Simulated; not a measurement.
Single-point calculation, with input and output: GaN

GaN (4 atoms in the cell), computed with DFT r2SCAN, scalar-relativistic, plane waves, PAW, no spin polarisation.

The structure derives from a Materials Project entry. It belongs to a series of runs on one base structure; here: mode 7 (541.1 1/cm) frozen in, largest displacement +0.075 A. Figures and captions count atoms from 1; the log counts them from 0 in places.

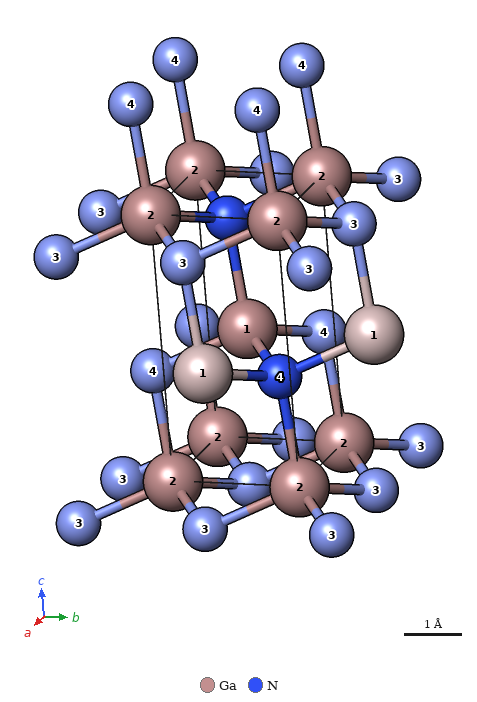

**Figure 1.** The structure as given in the input (ball-and-stick view of the cell of the calculation, seen slightly off an axis; neighbours outside the cell are drawn fainter; atoms are numbered from 1 in the order of the input). An atom can appear more than once, as a periodic image.

**The input**
```yaml
crystal:
  lattice:
    - [0.0, -2.2535006075, -2.2535006075]
    - [-2.2535006075, 0.0, -2.2535006075]
    - [2.2535006075, 2.2535006075, -4.507001215]
  atoms:
    - { symbol: Ga, position: [0.5023638921, 0.5023638921, 0.4976361079] }
    - { symbol: Ga, position: [0.0023638921, 0.0023638921, -0.0023638921] }
    - { symbol: "N", position: [0.3632331941, 0.3632331941, 0.8867668059] }
    - { symbol: "N", position: [0.8632331941, 0.8632331941, 0.3867668059] }
basis:
  ecutwfc: 500
kpoints:
  mp_grid: { grid: [12, 12, 10] }
hamiltonian:
  xc: r2scan
scf:
  occupations: { method: gaussian, width: 0.05 }
output:
  forces: true
  stress: true
  eigenvalues: true
  write_density: true
  write_potential: true
  elf: true
  volumetric_format: npy
```

Launched with:
```bash
dft run input.yaml --threads 2 --pin off --max-ram 5120MiB --backend cpu --events-out ev --progress --plain --runs-dir out
```

**The program's output**
```
Engine: dft, x86_64-unknown-linux-gnu
Pseudopotentials: kind: paw
Pseudopotential: Ga, paw, valence charge 13, recommended cutoff 500 eV (meta_gga), Ga.paw
Pseudopotential: N, paw, valence charge 5, recommended cutoff 500 eV (meta_gga), N.paw
Functional definition: r2SCAN
  parameter k0 = 0.174
  parameter k1 = 0.065
  parameter a1 = 4.9479
  exchange = r2scan_x(k0 = k0, k1 = k1, a1 = a1)
  correlation = r2scan_c
Crystal: 4 atoms, lattice volume = 45.775 Å³
Basis set: ecut = 500 eV, 1141 PW (Γ), exchange–correlation on 96×96×180 points (64 copies of the dense FFT grid, shifted against one another)
Bands: 22, of which v1, the nominal top of the filled ones, is band 18 counted from 1 (17 counted from 0)
Symmetry: 4 space group operations
Space group: Cm (ITA 8), of the structure as read, at distance tolerance 3.6e-5 Å
k-points: 398 of 1440 (time reversal used)
Non-local potential: Ga, projectors of the file, l = 0: 2, l = 1: 2, l = 2: 3, l = 3: 1
Non-local potential: N, projectors of the file, l = 0: 2, l = 1: 2, l = 2: 1
PAW form: soft (Blöchl's): semilocal exchange-correlation on the pseudo side does not see the compensation charge
PAW frozen core: Ga, regenerated for the run's functional (the file was generated under x = pbe(κ = 0.804, μ = 0.2195149727645171), c = pbe(β = 0.06672455060314922))
PAW frozen core: N, regenerated for the run's functional (the file was generated under x = pbe(κ = 0.804, μ = 0.2195149727645171), c = pbe(β = 0.06672455060314922))
PAW one-centre angular grid: Ga, 590 points (default); XC on 160 Gauss nodes
PAW one-centre angular grid: N, 302 points (default); XC on 160 Gauss nodes
Initial density: superposition of atomic densities (neutral atoms: chi_scale 0, normalization atom), corrected by the library's trained network
Initial wavefunctions: pseudopotential atomic-orbital guess
Functional: x = r2scan, c = r2scan; τ floored in thin density (d = 2e-4 eV/Å³)
SCF iter   1: F=—  HF=-8352.580560 eV  |F-HF|=—  |Δ(HF+E_count)|=         —  Δρ=1.24e-2  dr2=2.68e-2  dr2_τ=1.89e-1  ethr=1.77e-3  ⟨swp⟩=5.2  Hψ=35547  notcnv=0
preconditioner: auto → none  [insulator: Δε(μ)=1.937 eV  Ē_g=17.541 eV  σ=0.050 eV  W_gap=1.00  n_scr=16 (ndim 8)  ℏωp=32.9 eV  f_vac=0.001  D(μ)=0.00/eV (n_scr^D=0)  ε∞_Penn≈4.5]
SCF iter   2: F=—  HF=-8352.642390 eV  |F-HF|=—  |Δ(HF+E_count)|=   6.18e-2  Δρ=4.55e-3  dr2=5.90e-3  dr2_τ=2.16e-4  ethr=7.45e-5  ⟨swp⟩=2.0  Hψ=20710  notcnv=0
SCF iter   3: F=—  HF=-8352.642523 eV  |F-HF|=—  |Δ(HF+E_count)|=   1.33e-4  Δρ=3.16e-3  dr2=1.49e-3  dr2_τ=1.23e-4  ethr=1.64e-5  ⟨swp⟩=2.0  Hψ=16703  notcnv=0
SCF iter   4: F=—  HF=-8352.642714 eV  |F-HF|=—  |Δ(HF+E_count)|=   1.91e-4  Δρ=7.50e-4  dr2=2.01e-4  dr2_τ=6.34e-5  ethr=4.14e-6  ⟨swp⟩=3.0  Hψ=15920  notcnv=0
SCF iter   5: F=—  HF=-8352.642693 eV  |F-HF|=—  |Δ(HF+E_count)|=   2.09e-5  Δρ=1.45e-4  dr2=9.23e-6  dr2_τ=5.22e-7  ethr=5.58e-7  ⟨swp⟩=2.0  Hψ=14815  notcnv=0
SCF iter   6: F=—  HF=-8352.642691 eV  |F-HF|=—  |Δ(HF+E_count)|=   1.47e-6  Δρ=9.75e-5  dr2=4.20e-6  dr2_τ=2.37e-7  ethr=2.56e-8  ⟨swp⟩=2.0  Hψ=15535  notcnv=0
SCF iter   7: F=—  HF=-8352.642691 eV  |F-HF|=—  |Δ(HF+E_count)|=   5.60e-7  Δρ=4.80e-5  dr2=1.03e-6  dr2_τ=1.14e-8  ethr=1.17e-8  ⟨swp⟩=1.3  Hψ=9341  notcnv=0
SCF iter   8: F=-8352.642691 eV  HF=-8352.642691 eV  |F-HF|=3.08e-8  |Δ(HF+E_count)|=   1.87e-7  Δρ=1.02e-5  dr2=4.85e-8  dr2_τ=4.19e-10  ethr=2.78e-10  ⟨swp⟩=6.0  Hψ=54510  notcnv=0
SCF 1 converged in 8 iterations: F = -8352.642691 eV  dr2 = 4.85e-8
  greatest PAW one-centre occupation: 0.995 electrons in one spin orbital (limit 2), on the Ga atom at site 1 (counted from 0), in its partial waves of l = 2
SCF converged after 8 iterations
Free energy (F): -8352.642691 eV
Harris-Foulkes:  -8352.642691 eV  (|F-HF|=3.08e-8)
Internal energy: -8352.642691 eV  (E = F + TS)
E sigma→0 (E₀):  -8352.642691 eV
Fermi energy:    10.516842 eV
--- Per-component energies (eV) ---
  E_band       = -33.365552
  E_kinetic    = 493.837742
  E_local      = -3908.807749  (includes V_loc(G=0)·N_el)
  E_nonlocal   = 952.656972
  E_hartree    = 1802.244756
  E_xc         = -243.427153
  E_vxc        = -287.118222  (∫ρ·V_xc dr)
  E_paw        = -4274.303246  (= ΣΔE_a)
  E_vpaw       = -904.122235  (= ΣTr[D̂ρ^β])
  E_aug_tail   = -0.000047  (compensation charges beyond the density's cutoff)
  E_vtau       = 15.702261  (kinetic-family band-sum trace: ∫τ·v_τ [+ j·A + Jᵃ·Aᵃ] dr)
  E_ewald      = -3173.478696
  E_core_change = -1.365269  (= ΣΔE_core)
  E_smearing   = -0.000000  (= −TS)
  E_closure    = -0.000000  (closes the sum)
  Σ components = -8352.642691   (vs F -8352.642691, Δ=0.00e0)
--- Forces (eV/Å), atoms counted from 1 ---
  atom   1  Ga     0.81095805     0.81095805     0.22398788
  atom   2  Ga     0.81095805     0.81095805     0.22398788
  atom   3  N     -0.81097059    -0.81097059    -0.22399255
  atom   4  N     -0.81097059    -0.81097059    -0.22399255
  max |Σ_I F_I| component: 2.51e-5 eV/Å
--- Stress (GPa, compression-positive) ---
       -0.528998       1.095295       3.678464
        1.095295      -0.528998       3.678464
        3.678467       3.678467       0.043099
  P = ⅓ Tr σ = -0.3383 GPa (-3.383 kbar)
--- Band table (eV; the first three rows and the last of 398) ---
  k-point 0: bands = ["-7.3835", "-6.4671", "-4.5537", "-4.5289", "-4.4936", "-4.4641", "-4.4522", "-4.1922", "-4.1895", "-4.1531", "-4.1497", "-3.0384", "2.4616", "8.2287", "8.5312", "9.1776", "9.3859", "9.5301", "11.5036", "14.4367", "18.7795", "19.9933"]
  k-point 1: bands = ["-7.3568", "-6.4821", "-4.5512", "-4.5258", "-4.4822", "-4.4651", "-4.4527", "-4.1926", "-4.1898", "-4.1556", "-4.1522", "-3.1255", "2.6357", "8.2495", "8.5494", "9.1098", "9.2185", "9.3616", "11.7972", "14.4314", "18.7603", "20.0298"]
  k-point 2: bands = ["-7.2794", "-6.5282", "-4.5435", "-4.5171", "-4.4684", "-4.4544", "-4.4463", "-4.1934", "-4.1904", "-4.1624", "-4.1591", "-3.3480", "3.1177", "8.3102", "8.4087", "8.6029", "9.0868", "9.2922", "12.3754", "14.4070", "18.7110", "19.7865"]
  k-point 397: bands = ["-6.2974", "-6.2974", "-4.3988", "-4.3988", "-4.3137", "-4.3137", "-4.2468", "-4.2468", "-4.1276", "-4.1276", "-2.8671", "-2.8671", "3.0625", "3.0625", "6.4446", "6.4446", "7.3473", "7.3473", "15.2687", "15.2687", "17.6692", "17.6692"]
```

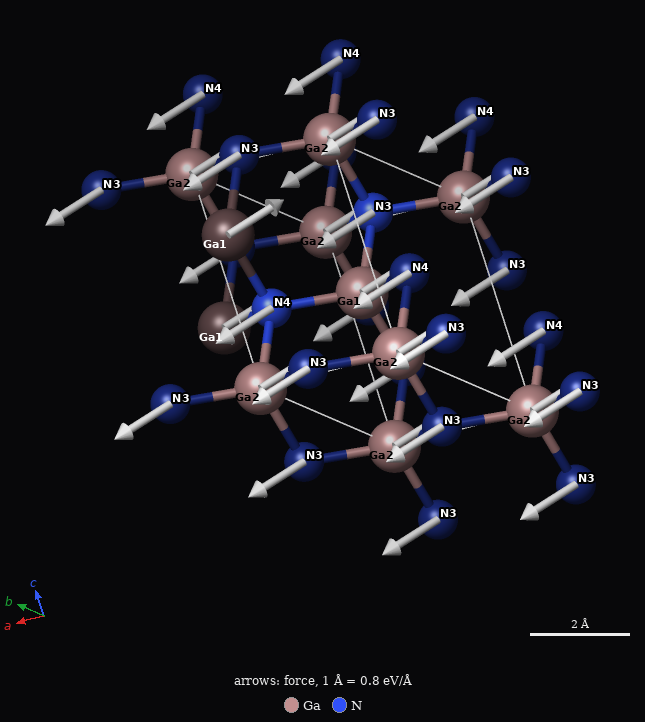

**Figure 2.** Forces on the atoms as white arrows (ball-and-stick view of the cell of the calculation, seen at an oblique angle; neighbours outside the cell are drawn fainter; atoms are numbered from 1 in the order of the input). The largest act on N3, N4 (1.17 eV/Å); Ga1, Ga2 (1.17 eV/Å). The geometry is not a stationary point of this energy.

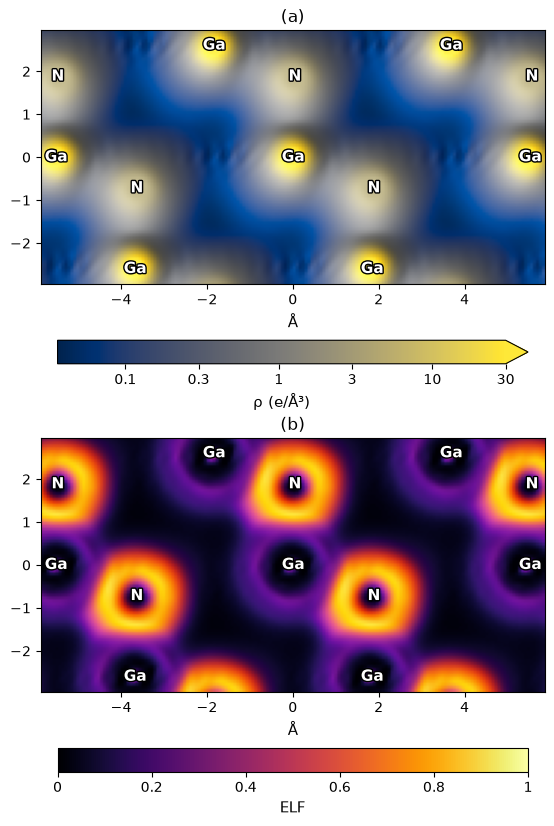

**Figure 3.** (a) valence electron density; (b) ELF on the (11̄0) plane of the calculation cell. Atoms in the plane: Ga and N. Ga–N (1.88 Å): the density is about 0.85 e/Å³ at the midpoint; the ELF is about 0.50 at the midpoint. Ga–N (2.03 Å): ρ is about 0.64 e/Å³ halfway; the ELF is about 0.45 at the midpoint. Away from the nuclei the density in this plane falls to 0.04 e/Å³ at its lowest. The fields are those of the smooth PAW valence density.

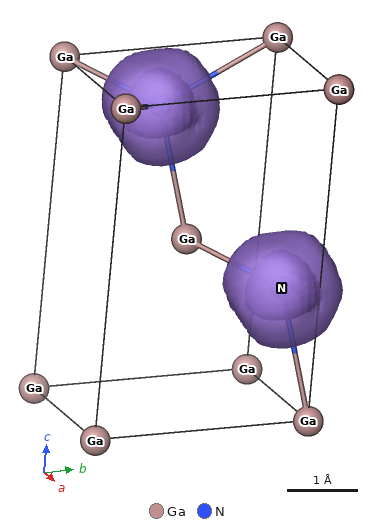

**Figure 4.** Isosurface of the ELF at 0.75 (purple), seen slightly off an axis. Core shells and regions of very low density are left out. Sticks mark near contacts. The outline is the calculation cell. Profiles from the grid: Ga–N (1.88 Å): the ELF is about 0.50 at the midpoint. Ga–N (1.95 Å): the ELF is about 0.50 at the midpoint.

**Results in brief**

| quantity | value |
| --- | --- |
| outcome | converged |
| space group (tolerance 0.01 Å) | Cm (8) |
| electrons treated | 36 |
| free energy | −8352.6427 eV |
| Fermi energy | 10.517 eV |
| gap on the k-point mesh | 1.97 eV |
| pressure | −0.34 GPa |
| largest force (length of the vector) | 1.169 eV/Å |
| hardware | 2 threads of Oxide Virtual Turin-like (Zen 5), 32 GiB of memory available, shared host |
| wall time | 42 s (CPU time 81 s) |
| peak memory | 0.87 GiB |
